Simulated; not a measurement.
**MgB2: stress in a strained cell**

Aim: deform MgB2 (equal xx and yy strain of -2 %) and compute stress, forces and field gradients with LAPW, PAW and all-electron datasets made for the crystal.

Program: an electronic-structure code. Level of theory: DFT PBE, scalar-relativistic. These are calculated values, not measurements.

**1. Starting point**

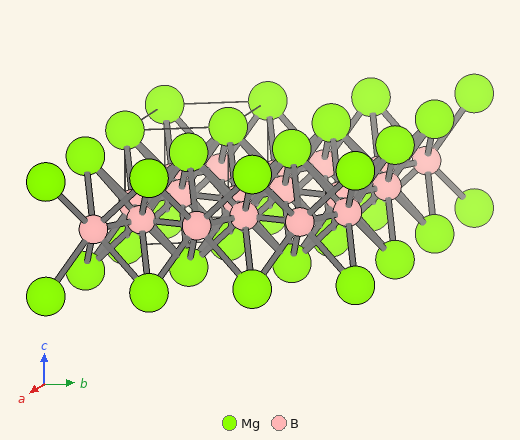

Start, viewed slightly off an axis; magnesium green, boron pink. 3×3×1 cells are drawn. Atoms on the faces are drawn again on the opposite ones.

As a file:

```xyz
3
Lattice="3.0850 0.0000 0.0000 -1.5425 2.6717 0.0000 0.0000 0.0000 3.5230" Properties=species:S:1:pos:R:3 pbc="T T T"
Mg    0.0000    0.0000    0.0000
B     0.0000    1.7811    1.7615
B     1.5425    0.8906    1.7615
```

Atoms are numbered in the order of the input: Mg1, B2, B3.

**2. The deformed structure**

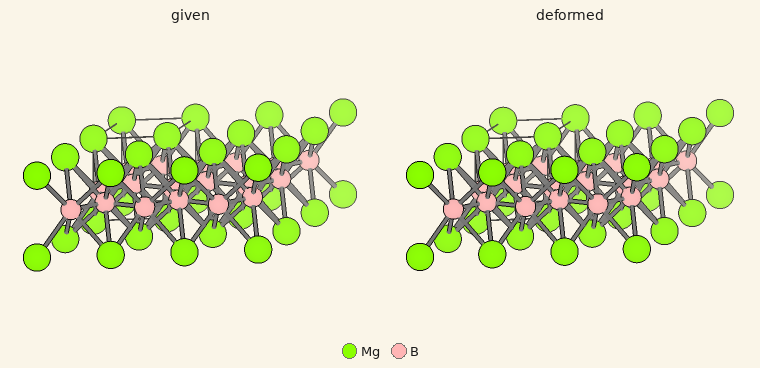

Given and deformed, at one scale.

Space group P6/mmm before, P6/mmm after.

**3. Full-potential LAPW**

File input.yaml:

```yaml
crystal:
  lattice:
    - [3.0233006914, 0.0, 0.0]
    - [-1.5116503457, 2.6182552021, 0.0]
    - [0.0, 0.0, 3.523]
  atoms:
    - { symbol: Mg, position: [0.0, 0.0, 0.0] }
    - { symbol: B, position: [0.3333333333, 0.6666666667, 0.5] }
    - { symbol: B, position: [0.6666666667, 0.3333333333, 0.5] }
kpoints:
  mp_grid: { grid: [12, 12, 9] }
  band_path:
    path:
      - [0.0, 0.0, 0.0]
      - [0.5, 0.0, 0.0]
      - [0.3333333333, 0.3333333333, 0.0]
      - [0.0, 0.0, 0.0]
      - [0.0, 0.0, 0.5]
      - [0.5, 0.0, 0.5]
      - [0.3333333333, 0.3333333333, 0.5]
      - [0.0, 0.0, 0.5]
      - [0.5, 0.0, 0.5]
    npoints: 5
scf:
  occupations: { method: fermi_dirac, width: 0.05 }
hamiltonian:
  xc: pbe
  pseudopotentials: { kind: all_electron, lapw: { basis_error: 0.0005 } }
output:
  forces: true
  stress: true
  eigenvalues: true
```

Started as:

```
$ dft run input.yaml --threads 1 --pin off --max-ram 6144MiB --backend cpu --events-out ev --progress --plain --runs-dir out
```

Output, cut to the lines that bear on the results:

```text
LAPW: plane waves up to 9.436 Å⁻¹, error target 5.0e-4 eV per atom; small_component_spin mean_spin; B in spheres of 0.873 Å, 5 of its electrons in bands, Dirac shells []; Mg in spheres of 1.074 Å, 10 of its electrons in bands, Dirac shells []
[...]
Pseudopotentials: kind: all_electron
Pseudopotential: Mg, LAPW, valence charge 10, Koelling and Harmon's equation, gaussian nucleus
Pseudopotential: B, LAPW, valence charge 5, Koelling and Harmon's equation, gaussian nucleus
Functional definition: PBE
[...]
Crystal: 3 atoms, lattice volume = 27.887 Å³
Basis set: ecut = 339.2419226496998 eV, 401 PW (Γ), exchange–correlation at level 2
Bands: 14, of which v1, the nominal top of the filled ones, is band 10 counted from 1 (9 counted from 0)
Symmetry: 24 space group operations
Space group: P6/mmm (ITA 191), of the structure as read, at distance tolerance 3.0e-5 Å
k-points: 95 of 1296
[...]
SCF iter   1: F=—  HF=-6805.989197 eV  |F-HF|=—  |Δ(HF+E_count)|=         —  Δρ=9.22e-2  dr2=4.54e0  ethr=2.27e-2  ⟨swp⟩=2.0  Hψ=9616  notcnv=0
[...]
the basis was enlarged: its passes take 203.7 KiB over the memory plan, 1 of 1 planned eigensolver slots
[...]
SCF iter   8: F=-6804.137507 eV  HF=-6804.137507 eV  |F-HF|=1.93e-9  |Δ(HF+E_count)|=   6.56e-8  Δρ=2.09e-6  dr2=2.12e-9  ethr=7.61e-10  ⟨swp⟩=3.0  Hψ=3430  notcnv=0
[...]
NSCF: frozen V_eff on 41 k-points
SCF converged after 8 iterations
Free energy (F): -6804.137507 eV
[...]
E sigma→0 (E₀):  -6804.134884 eV
Entropy (-TS):   -0.005246 eV (-1.749 meV/atom)
Fermi energy:    9.587524 eV
[...]
--- Forces (eV/Å), atoms counted from 1 ---
  atom   1  Mg     0.00000000     0.00000000     0.00000000
  atom   2  B      0.00000000     0.00000000     0.00000000
  atom   3  B      0.00000000    -0.00000000     0.00000000
[...]
--- Stress (GPa, compression-positive) ---
        8.956315      -0.000000       0.000000
        0.000000       8.956315       0.000000
        0.000000       0.000000       0.924415
  P = ⅓ Tr σ = 6.2790 GPa (62.790 kbar)
--- Band table (eV; the first three rows and the last of 95) ---
  k-point 0: bands = ["-162.3726", "-162.3554", "-65.4979", "-32.2466", "-32.2466", "-32.2344", "-3.0389", "6.4109", "10.1120", "10.1120", "11.0599", "16.3159", "16.3159", "18.4795"]
[...]
```

Wall time 10 s (1 thread of Intel Xeon Platinum 8488C (Sapphire Rapids), shared host); peak memory 0.4 GiB.

Read from it: pressure 6.28 GPa; no gap.

**4. PAW on the default files**

File input.yaml:

```yaml
crystal:
  lattice:
    - [3.0233006914, 0.0, 0.0]
    - [-1.5116503457, 2.6182552021, 0.0]
    - [0.0, 0.0, 3.523]
  atoms:
    - { symbol: Mg, position: [0.0, 0.0, 0.0] }
    - { symbol: B, position: [0.3333333333, 0.6666666667, 0.5] }
    - { symbol: B, position: [0.6666666667, 0.3333333333, 0.5] }
kpoints:
  mp_grid: { grid: [12, 12, 9] }
scf:
  occupations: { method: fermi_dirac, width: 0.05 }
hamiltonian:
  xc: pbe
  pseudopotentials: { kind: paw }
output:
  forces: true
  stress: true
  eigenvalues: true
  efg: { contact_densities: true }
  write_density: true
  write_potential: true
  elf: true
  volumetric_format: npy
```

Started as:

```
$ dft run input.yaml --threads 1 --pin off --max-ram 6144MiB --backend cpu --events-out ev --progress --plain --runs-dir out
```

Output, cut to the lines that bear on the results:

```text
[...]
Pseudopotentials: kind: paw
Pseudopotential: Mg, paw, valence charge 10, recommended cutoff 420 eV (normal)
Pseudopotential: B, paw, valence charge 3, recommended cutoff 420 eV (normal)
[... 1 set-up line as earlier in the session ...]
[...]
Crystal: 3 atoms, lattice volume = 27.887 Å³
Basis set: ecut = 420 eV, 539 PW (Γ), exchange–correlation on 48×48×48 points (8 copies of the dense FFT grid, shifted against one another)
Bands: 12, of which v1, the nominal top of the filled ones, is band 8 counted from 1 (7 counted from 0)
[... 2 set-up lines as earlier in the session ...]
k-points: 95 of 1296
[...]
SCF iter   1: F=—  HF=-2235.999725 eV  |F-HF|=—  |Δ(HF+E_count)|=         —  Δρ=1.46e-3  dr2=7.39e-4  ethr=1.77e-3  ⟨swp⟩=5.3  Hψ=6188  notcnv=0
[...]
--- Stress (GPa, compression-positive) ---
        9.013181       0.000000       0.000000
        0.000000       9.013181       0.000000
        0.000000       0.000000       0.953479
  P = ⅓ Tr σ = 6.3266 GPa (63.266 kbar)
--- PAW observables at the nuclei: V_zz in 10²¹ V/m², potentials from the cell's mean, atoms counted from 1 ---
  atom   1  Mg V_zz =    -0.323364   η = 0.0000   by run symmetry: allowed
            electrostatic potential = -1103.784835 V   contact ρ = 7797.420326 e/Å³
  atom   2  B  V_zz =    +1.765726   η = 0.0000   by run symmetry: allowed
            electrostatic potential = -326.632837 V   contact ρ = 486.636553 e/Å³
  atom   3  B  V_zz =    +1.765726   η = 0.0000   by run symmetry: allowed
            electrostatic potential = -326.632837 V   contact ρ = 486.636553 e/Å³
--- Band table (eV; the first three rows and the last of 95) ---
  k-point 0: bands = ["-65.4336", "-32.1791", "-32.1791", "-32.1647", "-2.9885", "6.4638", "10.1664", "10.1664", "11.1135", "16.3688", "16.3688", "18.5230"]
[...]
```

Run time: 2.3 s. Hardware: 1 thread of Intel Xeon Platinum 8488C (Sapphire Rapids), shared host; peak memory 0.36 GiB.

Result: pressure 6.33 GPa; no gap; Vzz Mg1 -0.32 (η = 0.00), B2 1.77 (η = 0.00) (10²¹ V/m²).

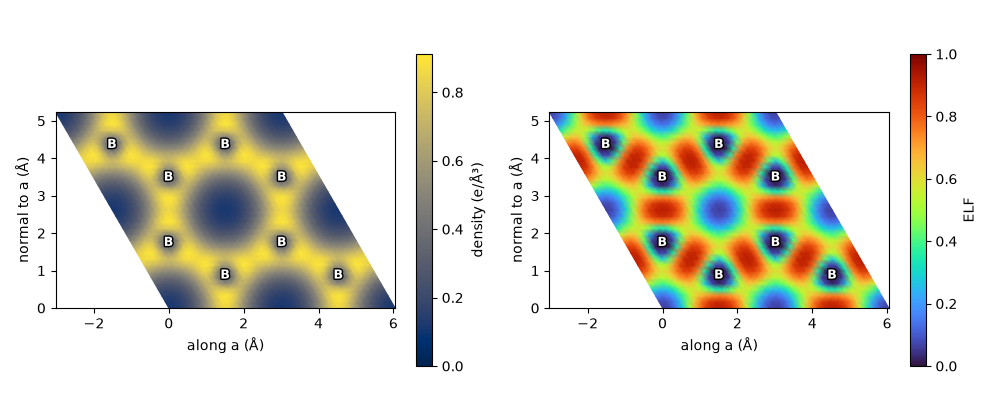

Density (left) and ELF (right) in a lattice plane of the grid's cell (edges 3.02 and 3.02 Å, at 0.500 of the third edge), which holds B. Only atoms in the plane are labelled. Both are smooth fields of the valence electrons: close to the nuclei they are not physical.

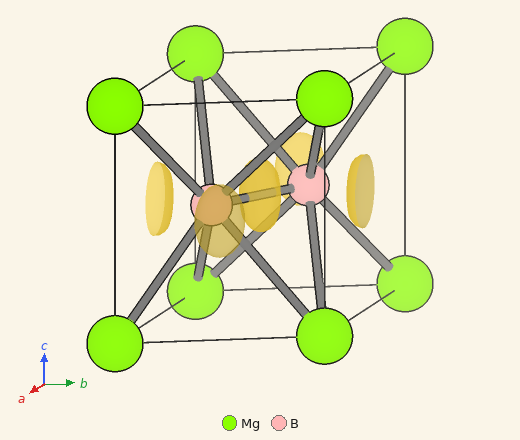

Surface of ELF = 0.85, drawn in one cell.

Maxima of ELF outside the ion cores: 0.92 on the B–B line, 0.9 Å from B.

**5. All-electron PAW on datasets made for the crystal**

input.yaml, as its differences from that of step 4:

```diff
@@ -15,3 +15,3 @@
   xc: pbe
-  pseudopotentials: { kind: paw }
+  pseudopotentials: { kind: all_electron, datasets: crystal }
 output:
@@ -21,5 +21 @@
   efg: { contact_densities: true }
-  write_density: true
-  write_potential: true
-  elf: true
-  volumetric_format: npy
```

Started as:

```
$ dft run input.yaml --threads 1 --pin off --max-ram 6144MiB --backend cpu --events-out ev --progress --plain --runs-dir out
```

Output, cut to the lines that bear on the results:

```text
[...]
[... 1 set-up line as earlier in the session ...]
Pseudopotential: Mg, paw, valence charge 10, recommended cutoff 340 eV (normal), Koelling and Harmon's equation, gaussian nucleus
Pseudopotential: B, paw, valence charge 3, recommended cutoff 340 eV (normal), Koelling and Harmon's equation, gaussian nucleus
[... 1 set-up line as earlier in the session ...]
[...]
Crystal: 3 atoms, lattice volume = 27.887 Å³
Basis set: ecut = 340 eV, 401 PW (Γ), exchange–correlation on 40×40×48 points (8 copies of the dense FFT grid, shifted against one another)
Bands: 8, of which v1, the nominal top of the filled ones, is band 4 counted from 1 (3 counted from 0)
[... 2 set-up lines as earlier in the session ...]
k-points: 95 of 1296
[...]
  atom   3  B      0.00000000    -0.00000000     0.00000000
[...]
--- Stress (GPa, compression-positive) ---
        8.955253       0.000000       0.000000
        0.000000       8.955253       0.000000
        0.000000       0.000000       0.925563
  P = ⅓ Tr σ = 6.2787 GPa (62.787 kbar)
  It holds what live shells' own plane waves past their cutoff add
--- PAW observables at the nuclei: V_zz in 10²¹ V/m², potentials from the cell's mean, atoms counted from 1 ---
  atom   1  Mg V_zz =    -0.311814   η = 0.0000   by run symmetry: allowed
            electrostatic potential = -1103.716951 V   contact ρ = 7801.785342 e/Å³
  atom   2  B  V_zz =    +1.799365   η = 0.0000   by run symmetry: allowed
            electrostatic potential = -326.645134 V   contact ρ = 486.657961 e/Å³
  atom   3  B  V_zz =    +1.799365   η = 0.0000   by run symmetry: allowed
            electrostatic potential = -326.645134 V   contact ρ = 486.657961 e/Å³
--- Band table (eV; the first three rows and the last of 95) ---
  k-point 0: bands = ["-3.0389", "6.4109", "10.1118", "10.1118", "11.0599", "16.3159"]
[...]
```

Run time: 5.3 s. Hardware: 1 thread of Intel Xeon Platinum 8488C (Sapphire Rapids), shared host; peak memory 0.47 GiB.

Read from it: pressure 6.28 GPa; no gap; Vzz Mg1 -0.31 (η = 0.00), B2 1.80 (η = 0.00) (10²¹ V/m²).

**6. Side by side**

Stress (GPa, compression positive):

```csv
method,xx,yy,zz,yz,xz,xy
LAPW,8.96,8.96,0.92,0.00,0.00,0.00
PAW,9.01,9.01,0.95,0.00,0.00,0.00
crystal datasets,8.96,8.96,0.93,0.00,0.00,0.00
```

| method | pressure (GPa) | Vzz Mg1 (10²¹ V/m²) | Vzz B2 (10²¹ V/m²) | SCF cycles, all passes |
| --- | --- | --- | --- | --- |
| LAPW | 6.28 | – | – | 8 |
| PAW | 6.33 | -0.32 | 1.77 | 6 |
| crystal datasets | 6.28 | -0.31 | 1.80 | 8 |

**7. What came out**

| quantity | value |
| --- | --- |
| pressure | LAPW 6.28, PAW 6.33, crystal datasets 6.28 GPa |
| largest shear or deviatoric stress (LAPW) | 5.35 GPa |

The largest part of the stress beyond the pressure is 5.35 GPa in size, in the zz component; the atoms are carried along and not relaxed. No run of the undeformed cell stands beside it, so the pressure holds what the given cell had before the change. PAW: stress within 0.06 GPa of LAPW. Crystal datasets: stress within 0.01 GPa of LAPW.
